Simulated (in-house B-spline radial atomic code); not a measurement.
# Pd⁹⁺: ionisation energy by several methods

How far do functionals differ on the ionisation energy of Pd⁹⁺? Each run solves Pd⁹⁺ and then the next ion ([Ar] 3d10 4s2 4p6).

The numbers are computed with in-house B-spline radial atomic code version 1 (Dirac-Coulomb, several functionals; spherical all-electron atom at the radial basis limit), except any that are marked as measured or tabulated.

## (1) What is computed

| Item | Value |
| --- | --- |
| element | palladium (Z = 46) |
| charge | +9 |
| electrons | 37 |
| configuration | [Kr] 4d1 |
| nucleus | Fermi, rms radius 4.532 fm |

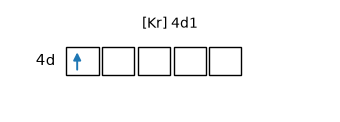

Outer shells as boxes.

The boxes only draw the filling; these runs are spin-restricted and spherical.

## (2) LDA (PW92)

The run's settings:

```ini
Z = 46
electrons = 37.0
configuration = [Kr] 4d1
hamiltonian = dirac
method = lda,pw
spin_polarised = False
nucleus = fermi
rms_radius = 4.5318
mass_number = 106
atomic_mass = 105.903480287
speed_of_light = 137.035999084
```

Results of the run (chosen fields of its result record, rounded):

```text
{
  "status": "converged",
  "scf [iteration, energy, orbital gradient]": [
    [1, -5009.61132402, 0.687],
    [2, -5016.8128481, 0.456],
    [3, -5018.96587735, 0.0951],
    [4, -5019.10187336, 0.0249],
    [5, -5019.10906086, 0.0132],
    [6, -5019.11122775, 0.00104],
    [7, -5019.111237, 2.14e-06],
    [8, -5019.111237, 2.16e-07]
  ],
  "energy [hartree]": {"total": -5019.111237, "kinetic": 5242.57219646, "nuclear": -11934.6555851, "coulomb": 1806.33724137, "xc": -133.365089712},
  "breit [hartree]": {"gaunt": 3.688616, "retardation": -0.3725336, "frequency_dependence": -0.026998},
  "qed [hartree]": {"self_energy": 2.484861, "uehling": -0.3035875, "wichmann_kroll": 0.005400059},
  "recoil [hartree]": 0.01802933,
  "total_with_corrections [hartree]": -5013.61744934,
  "orbitals [hartree, bohr; first row names the columns]": [
    ["name", "occ", "eps", "<r>", "<r^2>", "<1/r>", "r_max", "density_at_nucleus", "small_component", "breit_shift", "self_energy", "hyperfine_A/g_I (MHz)"],
    ["1s1/2", 2.0, -892.82018, 0.031885, 0.0013737, 48.187, 0.020676, 56028.0, 0.028288, 1.903, 1.0577, 28554000.0],
    ["2s1/2", 2.0, -135.88544, 0.1381, 0.022538, 11.076, 0.11707, 6361.6, 0.0058991, 0.21678, 0.12788, 3162100.0],
    ["2p1/2", 2.0, -126.58693, 0.11718, 0.016864, 11.062, 0.090526, 127.05, 0.0059186, 0.33667, -0.00034453, 989740.0],
    ["2p3/2", 4.0, -120.73898, 0.12215, 0.018195, 10.423, 0.094701, "-", 0.0056892, 0.24893, 0.010297, 161060.0],
    ["3s1/2", 2.0, -29.617538, 0.37888, 0.16436, 3.8665, 0.34197, 1194.4, 0.0016508, 0.040802, 0.024829, 591650.0],
    ["3p1/2", 2.0, -25.948175, 0.37056, 0.15973, 3.7759, 0.32814, 25.56, 0.0015996, 0.059239, 0.00040967, 176090.0],
    ["3p3/2", 4.0, -24.921684, 0.38133, 0.16891, 3.6201, 0.33795, "-", 0.001537, 0.043318, 0.002219, 28540.0],
    ["3d3/2", 4.0, -18.414687, 0.3538, 0.1493, 3.4583, 0.27934, "-", 0.0014266, 0.031358, -0.00022119, 13131.0],
    ["3d5/2", 6.0, -18.208758, 0.35724, 0.15206, 3.4181, 0.28216, "-", 0.0014085, 0.024416, 0.00036873, 5441.4],
    ["4s1/2", 2.0, -8.9541029, 0.89235, 0.89592, 1.5603, 0.82986, 254.73, 0.00047038, 0.0087268, 0.0052892, 126100.0],
    ["4p1/2", 2.0, -7.7344972, 0.93324, 0.98584, 1.4694, 0.85919, 5.1645, 0.00042881, 0.011539, 8.0284e-05, 34822.0],
    ["4p3/2", 4.0, -7.5313603, 0.95475, 1.0312, 1.4258, 0.88022, "-", 0.00041439, 0.0084053, 0.00043924, 5682.7],
    ["4d3/2", 0.4, -5.5506203, 1.0602, 1.2876, 1.2421, 0.9536, "-", 0.00032959, 0.0047687, -3.3224e-05, 2140.7],
    ["4d5/2", 0.6, -5.5172369, 1.0669, 1.3034, 1.2326, 0.96021, "-", 0.00032645, 0.0035567, 6.2938e-05, 890.4]
  ],
  "sum_r [bohr^k]": {"-1": 259.451, "1": 16.18017, "2": 12.17303},
  "density_at_nucleus [bohr^-3]": 127993.3,
  "ionisation_energy [hartree]": 5.91613709,
  "ionisation_energy_with_corrections [hartree]": 5.91633622
}
```

Wall time 1.6 s (1 thread, shared host).

The run also solves the next ion with the same method; the record keeps the difference, ionisation_energy.

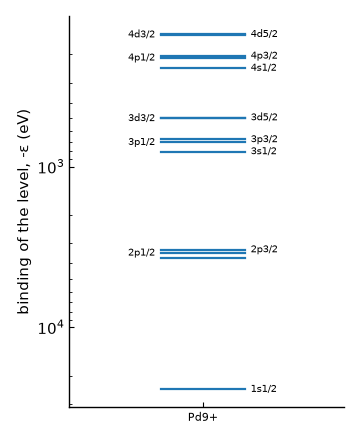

Orbital energies of this run on a logarithmic scale.

## (3) PBEsol, a GGA

The settings differ from step 2 so:

```diff
@@ -4,3 +4,3 @@
 hamiltonian = dirac
-method = lda,pw
+method = pbesol
 spin_polarised = False
```

Main fields:

```text
{
  "status": "converged",
  "iterations": 8,
  "energy [hartree]": {"total": -5021.48772004, "kinetic": 5246.09645532, "nuclear": -11938.3762416, "coulomb": 1806.56707493, "xc": -135.775008639},
  "breit [hartree]": {"gaunt": 3.691517, "retardation": -0.3725424, "frequency_dependence": -0.02702523},
  "qed [hartree]": {"self_energy": 2.489063, "uehling": -0.3041313, "wichmann_kroll": 0.005409054},
  "recoil [hartree]": 0.01804395,
  "total_with_corrections [hartree]": -5015.98738585,
  "orbitals [hartree, bohr; first row names the columns]": [
    ["name", "occ", "eps", "<r>"],
    ["1s1/2", 2.0, -893.43784, 0.031866],
    ["2s1/2", 2.0, -135.94918, 0.13802],
    ["2p1/2", 2.0, -126.59065, 0.11715],
    ["2p3/2", 4.0, -120.73865, 0.12212],
    ["3s1/2", 2.0, -29.639603, 0.37847],
    ["3p1/2", 2.0, -25.950232, 0.37031],
    ["3p3/2", 4.0, -24.923431, 0.38104],
    ["3d3/2", 4.0, -18.400629, 0.35372],
    ["3d5/2", 6.0, -18.1948, 0.35715],
    ["4s1/2", 2.0, -8.9529627, 0.89256],
    ["4p1/2", 2.0, -7.7291061, 0.93356],
    ["4p3/2", 4.0, -7.5276145, 0.95474],
    ["4d3/2", 0.4, -5.5422297, 1.0602],
    ["4d5/2", 0.6, -5.5090458, 1.0667]
  ],
  "sum_r [bohr^k]": {"-1": 259.5319, "1": 16.17736, "2": 12.16649},
  "ionisation_energy [hartree]": 5.90750648,
  "ionisation_energy_with_corrections [hartree]": 5.90770831
}
```

It took 1.6 s on 1 thread, shared host.

## (4) exchange-only LDA

The settings differ from step 3 so:

```diff
@@ -4,3 +4,3 @@
 hamiltonian = dirac
-method = pbesol
+method = lda,
 spin_polarised = False
```

Main fields:

```text
{
  "status": "converged",
  "iterations": 8,
  "energy [hartree]": {"total": -5015.31932866, "kinetic": 5241.52614355, "nuclear": -11932.9562588, "coulomb": 1805.65035138, "xc": -129.539564797},
  "breit [hartree]": {"gaunt": 3.687812, "retardation": -0.3724124, "frequency_dependence": -0.02699139},
  "qed [hartree]": {"self_energy": 2.484752, "uehling": -0.3035758, "wichmann_kroll": 0.005399851},
  "recoil [hartree]": 0.01801262,
  "total_with_corrections [hartree]": -5009.82633219,
  "orbitals [hartree, bohr; first row names the columns]": [
    ["name", "occ", "eps", "<r>"],
    ["1s1/2", 2.0, -892.69229, 0.031885],
    ["2s1/2", 2.0, -135.77992, 0.1381],
    ["2p1/2", 2.0, -126.47932, 0.11719],
    ["2p3/2", 4.0, -120.63204, 0.12216],
    ["3s1/2", 2.0, -29.524597, 0.37895],
    ["3p1/2", 2.0, -25.85495, 0.37063],
    ["3p3/2", 4.0, -24.828939, 0.38142],
    ["3d3/2", 4.0, -18.321479, 0.35392],
    ["3d5/2", 6.0, -18.115696, 0.35736],
    ["4s1/2", 2.0, -8.8780057, 0.89314],
    ["4p1/2", 2.0, -7.6595515, 0.9344],
    ["4p3/2", 4.0, -7.4569697, 0.95601],
    ["4d3/2", 0.4, -5.4795878, 1.0631],
    ["4d5/2", 0.6, -5.4463971, 1.0697]
  ],
  "sum_r [bohr^k]": {"-1": 259.4141, "1": 16.19388, "2": 12.20238},
  "ionisation_energy [hartree]": 5.84482256,
  "ionisation_energy_with_corrections [hartree]": 5.84501895
}
```

It took 1.6 s on 1 thread, shared host.

## (5) BP86, a GGA

The settings differ from step 4 so:

```diff
@@ -4,3 +4,3 @@
 hamiltonian = dirac
-method = lda,
+method = b88,p86
 spin_polarised = False
```

Main fields:

```text
{
  "status": "converged",
  "iterations": 8,
  "energy [hartree]": {"total": -5024.91212766, "kinetic": 5250.10447577, "nuclear": -11942.8618259, "coulomb": 1807.09199565, "xc": -139.246773175},
  "breit [hartree]": {"gaunt": 3.69535, "retardation": -0.3728228, "frequency_dependence": -0.02706958},
  "qed [hartree]": {"self_energy": 2.492486, "uehling": -0.30457, "wichmann_kroll": 0.005416366},
  "recoil [hartree]": 0.0180587,
  "total_with_corrections [hartree]": -5019.40527881,
  "orbitals [hartree, bohr; first row names the columns]": [
    ["name", "occ", "eps", "<r>"],
    ["1s1/2", 2.0, -894.12802, 0.031851],
    ["2s1/2", 2.0, -136.04313, 0.13795],
    ["2p1/2", 2.0, -126.66039, 0.11711],
    ["2p3/2", 4.0, -120.80042, 0.12208],
    ["3s1/2", 2.0, -29.670475, 0.37822],
    ["3p1/2", 2.0, -25.97143, 0.37014],
    ["3p3/2", 4.0, -24.943622, 0.38085],
    ["3d3/2", 4.0, -18.409145, 0.35364],
    ["3d5/2", 6.0, -18.203233, 0.35707],
    ["4s1/2", 2.0, -8.9611995, 0.89235],
    ["4p1/2", 2.0, -7.7350032, 0.93337],
    ["4p3/2", 4.0, -7.5338291, 0.95444],
    ["4d3/2", 0.4, -5.5451364, 1.0591],
    ["4d5/2", 0.6, -5.5119585, 1.0656]
  ],
  "sum_r [bohr^k]": {"-1": 259.6294, "1": 16.1714, "2": 12.1544},
  "ionisation_energy [hartree]": 5.91028819,
  "ionisation_energy_with_corrections [hartree]": 5.91049253
}
```

It took 1.6 s on 1 thread, shared host.

## (6) OLYP, a GGA

The settings differ from step 5 so:

```diff
@@ -4,3 +4,3 @@
 hamiltonian = dirac
-method = b88,p86
+method = optx,lyp
 spin_polarised = False
```

Main fields:

```text
{
  "status": "converged",
  "iterations": 9,
  "energy [hartree]": {"total": -5025.90558634, "kinetic": 5251.0433446, "nuclear": -11945.1858033, "coulomb": 1808.55133776, "xc": -140.314465423},
  "breit [hartree]": {"gaunt": 3.695548, "retardation": -0.372993, "frequency_dependence": -0.02705483},
  "qed [hartree]": {"self_energy": 2.490335, "uehling": -0.3042877, "wichmann_kroll": 0.005411766},
  "recoil [hartree]": 0.0180565,
  "total_with_corrections [hartree]": -5020.40057013,
  "orbitals [hartree, bohr; first row names the columns]": [
    ["name", "occ", "eps", "<r>"],
    ["1s1/2", 2.0, -893.88311, 0.031858],
    ["2s1/2", 2.0, -136.14787, 0.13795],
    ["2p1/2", 2.0, -126.77344, 0.11712],
    ["2p3/2", 4.0, -120.91771, 0.12208],
    ["3s1/2", 2.0, -29.724474, 0.37796],
    ["3p1/2", 2.0, -26.028264, 0.36982],
    ["3p3/2", 4.0, -24.998994, 0.38049],
    ["3d3/2", 4.0, -18.477324, 0.35303],
    ["3d5/2", 6.0, -18.270557, 0.35645],
    ["4s1/2", 2.0, -8.9807577, 0.89152],
    ["4p1/2", 2.0, -7.7537163, 0.93223],
    ["4p3/2", 4.0, -7.5525921, 0.9532],
    ["4d3/2", 0.4, -5.5626802, 1.0597],
    ["4d5/2", 0.6, -5.5294879, 1.0663]
  ],
  "sum_r [bohr^k]": {"-1": 259.68, "1": 16.15447, "2": 12.13181},
  "ionisation_energy [hartree]": 5.92882685,
  "ionisation_energy_with_corrections [hartree]": 5.92901733
}
```

It took 1.7 s on 1 thread, shared host.

## (7) relativistic LDA

The settings differ from step 6 so:

```diff
@@ -4,3 +4,3 @@
 hamiltonian = dirac
-method = optx,lyp
+method = lda_x_rel,vwn
 spin_polarised = False
```

Main fields:

```text
{
  "status": "converged",
  "iterations": 8,
  "energy [hartree]": {"total": -5012.72180989, "kinetic": 5223.33467784, "nuclear": -11913.7077243, "coulomb": 1804.4703308, "xc": -126.819094252},
  "qed [hartree]": {"self_energy": 2.469932, "uehling": -0.3016693, "wichmann_kroll": 0.00536675},
  "recoil [hartree]": 0.01801343,
  "orbitals [hartree, bohr; first row names the columns]": [
    ["name", "occ", "eps", "<r>"],
    ["1s1/2", 2.0, -888.9962, 0.031968],
    ["2s1/2", 2.0, -135.47083, 0.13838],
    ["2p1/2", 2.0, -126.30999, 0.11736],
    ["2p3/2", 4.0, -120.50408, 0.12232],
    ["3s1/2", 2.0, -29.550003, 0.3795],
    ["3p1/2", 2.0, -25.911511, 0.37097],
    ["3p3/2", 4.0, -24.891633, 0.38171],
    ["3d3/2", 4.0, -18.411464, 0.35396],
    ["3d5/2", 6.0, -18.206091, 0.35739],
    ["4s1/2", 2.0, -8.9418512, 0.89343],
    ["4p1/2", 2.0, -7.7292987, 0.93391],
    ["4p3/2", 4.0, -7.5272694, 0.95532],
    ["4d3/2", 0.4, -5.5516063, 1.0602],
    ["4d5/2", 0.6, -5.5182801, 1.0668]
  ],
  "sum_r [bohr^k]": {"-1": 258.9956, "1": 16.19276, "2": 12.18983},
  "ionisation_energy [hartree]": 5.9171498
}
```

Wall time 1.6 s (1 thread, shared host).

## (8) All methods side by side

| method | rung | total energy (hartree) | ΔSCF (eV) | −ε highest (eV) | ΔSCF less tabulated (eV) |
| --- | --- | --- | --- | --- | --- |
| LDA (PW92) | LDA | -5019.1112 | 160.99 | 150.13 (4d5/2) | +1.09 |
| exchange-only LDA | LDA | -5015.3193 | 159.05 | 148.20 (4d5/2) | -0.85 |
| relativistic LDA | LDA | -5012.7218 | 161.01 | 150.16 (4d5/2) | +1.11 |
| PBEsol | GGA | -5021.4877 | 160.75 | 149.91 (4d5/2) | +0.85 |
| BP86 | GGA | -5024.9121 | 160.83 | 149.99 (4d5/2) | +0.93 |
| OLYP | GGA | -5025.9056 | 161.33 | 150.47 (4d5/2) | +1.43 |

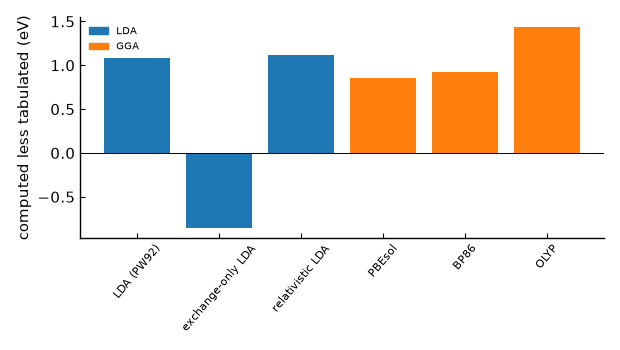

Error of each method against the tabulated value; one colour a rung.

**Reading.** Against the tabulated ionisation energy, 159.9 ± 2.2 eV (tabulated theoretical; NIST Atomic Spectra Database), the best here is PBEsol (+0.85 eV) and the worst OLYP (+1.43 eV, or 0.90 %). The table's own uncertainty is as large as these misses, so the order means little. Open shells are averaged (over orientations, and over spins where the run is restricted), while tables refer to the lowest levels. For the semilocal functionals minus the highest level recovers only 93 % of their own ΔSCF value, a mark of self-interaction.

Cost against accuracy (CPU time on one thread of a shared host; * marks runs that also wrote radial tables):

| method | CPU time | miss (eV) |
| --- | --- | --- |
| exchange-only LDA | 1.6 s | -0.85 |
| relativistic LDA | 1.6 s | +1.11 |
| LDA (PW92) | 1.6 s | +1.09 |
| PBEsol | 1.6 s | +0.85 |
| BP86 | 1.6 s | +0.93 |
| OLYP | 1.7 s | +1.43 |
